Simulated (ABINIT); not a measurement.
## Phonons q calculation, with input and output: Cs (part 1 of 2)

- system: Cs (C2/m, 1 atom in the cell)
- method: Kohn-Sham DFT of a periodic cell, PBE with D3(BJ), SPMS NC PBE v1.0, no spin polarisation (ABINIT 10.8.3)

The structure derives from a Materials Project entry.

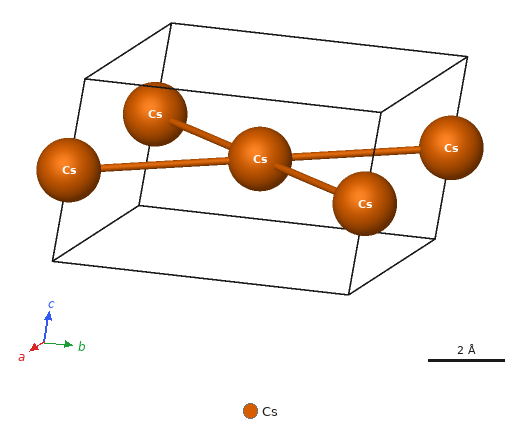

Figure 1. The structure as given in the input (ball-and-stick view of the cell 2 times as large as that of the calculation, set on its symmetry axes, seen slightly off an axis). Near neighbours in the crystal (not all of them lie inside the picture): Cs has 6 Cs at 4.96 to 5.18 Å.

### Summary

| quantity | value |
| --- | --- |
| outcome | converged |
| space group (tolerance 0.01 Å) | C2/m (12) |
| electrons treated | 9 |
| free energy | −633.5747 eV |
| Fermi energy of the self-consistent step | 1.217 eV |
| gap on the k-point mesh | none (metallic) |
| pressure | −0.01 GPa |
| largest force (length of the vector) | under 0.001 eV/Å |
| hardware | 1 thread of Arm Neoverse V1, 24 GiB of memory available, shared host |
| wall time | 25 min |
| peak memory | 0.95 GiB |

### Notes

The settings depart from the standard set-up of this series, which can bear on the numbers. Further notes kept with the run: chneut/=0 not allowed with q/=0 => chneut reset to 0 locally; asr/=0 not allowed with q/=0 => asr reset to 0 locally.

### Input
```
# Datasets
ndtset 2

# Pseudopotentials
pp_dirpath "./"
pseudos "55_Cs_9_2.2_2.5_pbe_n_v1.0.psp8"

# Structure
acell 5.1753507475 5.1753507475 4.9635304218 Angstrom
rprim
     0.5711903471    -0.8205912096     0.0192783320
     0.5711903471     0.8205912096     0.0192783320
    -0.4785742200     0.0000000000     0.8780471035
ntypat 1
znucl 55
natom 1
typat 1
chkprim 0
chksymtnons 0
tolsym 1.0e-6
xred
            0.0            0.0            1/2

# Plane-wave basis
ecut 18.0
ecutsm 0.5

# k points
ngkpt 8 8 8
nshiftk 1
shiftk 0.0 0.0 0.0

# Exchange and correlation
ixc 11
vdw_xc 7

# Bands and occupations
nband 13
occopt 4
tsmear 0.00734986

# SCF cycle
nstep 80

# Output
prteig 0
prtebands 0
prtwf 0
prtden 0
prtpot 0

# Dataset 1: ground state
kptopt1 1
tolvrs1 1.0e-15
prtwf1 1
tolwfr1 1.0e-14
nbdbuf1 4
nline1 6

# Dataset 2: atomic displacements at q = -0.5 0.5 0.0
rfphon2 1
rfatpol2 1 1
rfdir2 1 1 1
getwfk2 1
kptopt2 3
nqpt2 1
qpt2 -1/2 1/2 0.0
tolvrs2 1.0e-7
```

Launched with:
```bash
abinit run.abi > log 2>&1
```

### Log
```
.Version 10.8.3 of ABINIT
 DATASET    1 : space group C2/m (# 12); Bravais mC (1-face-center monocl.)
================================================================================
 Values of the parameters that define the memory need for DATASET  1.
     intxc =       0    ionmov =       0      iscf =       7    lmnmax =       8
     lnmax =       8     mgfft =      40  mpssoang =       4    mqgrid =    3001
     natom =       1  nloc_mem =       1    nspden =       1   nspinor =       1
    nsppol =       1      nsym =       4    n1xccc =    2501    ntypat =       1
    occopt =       4   xclevel =       2
       mpw =        2764          nfft =       57600          nkpt =         150
================================================================================
================================================================================

 DATASET    2 : space group C2/m (# 12); Bravais mC (1-face-center monocl.)
================================================================================
 Values of the parameters that define the memory need for DATASET  2 (RF).
     intxc =       0      iscf =       7    lmnmax =       8     lnmax =       8
     mgfft =      40  mpssoang =       4    mqgrid =    3001     natom =       1
  nloc_mem =       1    nspden =       1   nspinor =       1    nsppol =       1
      nsym =       4    n1xccc =    2501    ntypat =       1    occopt =       4
   xclevel =       2
      nfft =       57600          nkpt =         512
================================================================================
================================================================================

--------------------------------------------------------------------------------
------------- Echo of variables that govern the present computation ------------
--------------------------------------------------------------------------------
 -outvars: echo values of preprocessed input variables --------
            acell      9.7799955183E+00  9.7799955183E+00  9.3797131148E+00 Bohr
              amu      1.32905430E+02
          chkprim           0
      chksymtnons           0
             ecut      1.80000000E+01 Hartree
           ecutsm      5.00000000E-01 Hartree
           getwfk1          0
           getwfk2          1
                       outvar_i_n : Printing only first  50 k-points.
              ixc          11
           jdtset        1    2
                       outvar_i_n : Printing only first  50 k-points.
           kptopt1          1
           kptopt2          3
         kptrlatt        8    0    0      0    8    0      0    0    8
          kptrlen      7.50377049E+01
            natom           1
            nband1         13
            nband2         13
           nbdbuf1          4
           nbdbuf2          2
           ndtset           2
            ngfft          40      40      36
             nkpt1        150
             nkpt2        512
            nline1          6
            nline2          4
             nqpt1          0
             nqpt2          1
            nstep          80
             nsym           4
           ntypat           1
                       prtocc : prtvol=0, do not print more k-points.
                       prtocc : prtvol=0, do not print more k-points.
           occopt           4
        optdriver1          0
        optdriver2          1
           prtden           0
        prtebands           0
           prteig           0
            prtwf1          1
            prtwf2          0
              qpt1     0.00000000E+00  0.00000000E+00  0.00000000E+00
              qpt2    -5.00000000E-01  5.00000000E-01  0.00000000E+00
           rfphon1          0
           rfphon2          1
            rprim      5.7119034710E-01 -8.2059120960E-01  1.9278332000E-02
                       5.7119034710E-01  8.2059120960E-01  1.9278332000E-02
                      -4.7857422000E-01  0.0000000000E+00  8.7804710350E-01
          spgroup          12
           tolsym      1.00000000E-06
           tolvrs1     1.00000000E-15
           tolvrs2     1.00000000E-07
           tolwfr1     1.00000000E-14
           tolwfr2     0.00000000E+00
           tsmear      7.34986000E-03 Hartree
            typat      1
           vdw_xc           7
                       outvars : Printing only first  50 k-points.
           xangst     -1.1877088500E+00 -4.5311219535E-34  2.1791067550E+00
            xcart     -2.2444444439E+00 -8.5625795351E-34  4.1179149661E+00
             xred      1.3810300157E-17  1.3810300157E-17  5.0000000000E-01
            znucl       55.00000

================================================================================

 chkinp: Checking input parameters for consistency, jdtset=   1.

 chkinp: Checking input parameters for consistency, jdtset=   2.

================================================================================
== DATASET  1 ==================================================================

--- !DatasetInfo
iteration_state: {dtset: 1, }
dimensions: {natom: 1, nkpt: 150, mband: 13, nsppol: 1, nspinor: 1, nspden: 1, mpw: 2764, }
cutoff_energies: {ecut:  18.0, pawecutdg:  -1.0, }
electrons: {nelect:   9.00000000E+00, charge:   0.00000000E+00, occopt:   4.00000000E+00, tsmear:   7.34986000E-03, }
meta: {optdriver: 0, ionmov: 0, optcell: 0, iscf: 7, paral_kgb: 0, }
...

 Exchange-correlation functional for the present dataset will be:
  GGA: Perdew-Burke-Ernzerhof functional - ixc=11
  J.P.Perdew, K.Burke, M.Ernzerhof, PRL 77, 3865 (1996)

 Real(R)+Recip(G) space primitive vectors, cartesian coordinates (Bohr,Bohr^-1):
 R(1)=  5.5862390 -8.0253784  0.1885420  G(1)=  0.0878889 -0.0623024  0.0479033
 R(2)=  5.5862390  8.0253784  0.1885420  G(2)=  0.0878889  0.0623024  0.0479033
 R(3)= -4.4888889  0.0000000  8.2358299  G(3)= -0.0040241  0.0000000  0.1192274
 Unit cell volume ucvol=  7.5203668E+02 bohr^3
 Angles (23,13,12)=  1.04858318E+02  1.04858318E+02  1.10288040E+02 degrees

 getcut: wavevector=  0.0000  0.0000  0.0000  ngfft=  40  40  36
         ecut(hartree)=     18.000   => boxcut(ratio)=   2.00999

--- Pseudopotential description ------------------------------------------------
- pspini: atom type   1  psp file is ./55_Cs_9_2.2_2.5_pbe_n_v1.0.psp8
  55.00000   9.00000    210704                znucl, zion, pspdat
    8   11    3    4       600   0.00000      pspcod,pspxc,lmax,lloc,mmax,r2well
    5.99000000000000    5.00000000000000    0.00000000000000   rchrg,fchrg,qchrg
     nproj     2     2     2     2
     extension_switch     1

   2.96086326E+02                                ecore*ucvol(ha*bohr**3)
--------------------------------------------------------------------------------

================================================================================

--- !BeginCycle
iteration_state: {dtset: 1, }
solver: {iscf: 7, nstep: 80, nline: 6, wfoptalg: 0, }
tolerances: {tolwfr: 1.00E-14, tolvrs: 1.00E-15, }
...

     iter   Etot(hartree)      deltaE(h)  residm     vres2
 ETOT  1  -23.276904363514    -2.328E+01 1.445E-02 5.491E-01
 ETOT  2  -23.283424919926    -6.521E-03 4.868E-07 1.817E-01
 ETOT  3  -23.283438670204    -1.375E-05 4.407E-07 1.382E-02
 ETOT  4  -23.283439321249    -6.510E-07 3.158E-08 4.992E-03
 ETOT  5  -23.283439657457    -3.362E-07 2.906E-08 1.621E-04
 ETOT  6  -23.283439676064    -1.861E-08 9.295E-10 1.236E-05
 ETOT  7  -23.283439677410    -1.346E-09 1.246E-10 1.086E-06
 ETOT  8  -23.283439677550    -1.402E-10 1.202E-11 3.800E-08
 ETOT  9  -23.283439677554    -3.681E-12 3.395E-13 3.129E-09
 ETOT 10  -23.283439677554    -4.867E-13 2.286E-14 1.583E-10
 ETOT 11  -23.283439677554     1.954E-13 9.980E-15 2.014E-11
 ETOT 12  -23.283439677554     1.030E-13 9.765E-15 3.676E-12
 ETOT 13  -23.283439677554    -7.461E-14 9.861E-15 1.651E-13
 ETOT 14  -23.283439677554     3.908E-14 9.825E-15 6.751E-15
 ETOT 15  -23.283439677554    -6.750E-14 9.820E-15 4.457E-16

 At SCF step   15  max residual=  9.82E-15 < tolwfr=  1.00E-14 AND vres2   =  4.46E-16 < tolvrs=  1.00E-15 =>converged.

 Cartesian components of stress tensor (hartree/bohr^3)
  sigma(1 1)=  7.36753006E-07  sigma(3 2)=  0.00000000E+00
  sigma(2 2)= -9.62213506E-07  sigma(3 1)=  6.50829887E-06
  sigma(3 3)=  1.24837342E-06  sigma(2 1)=  0.00000000E+00
```
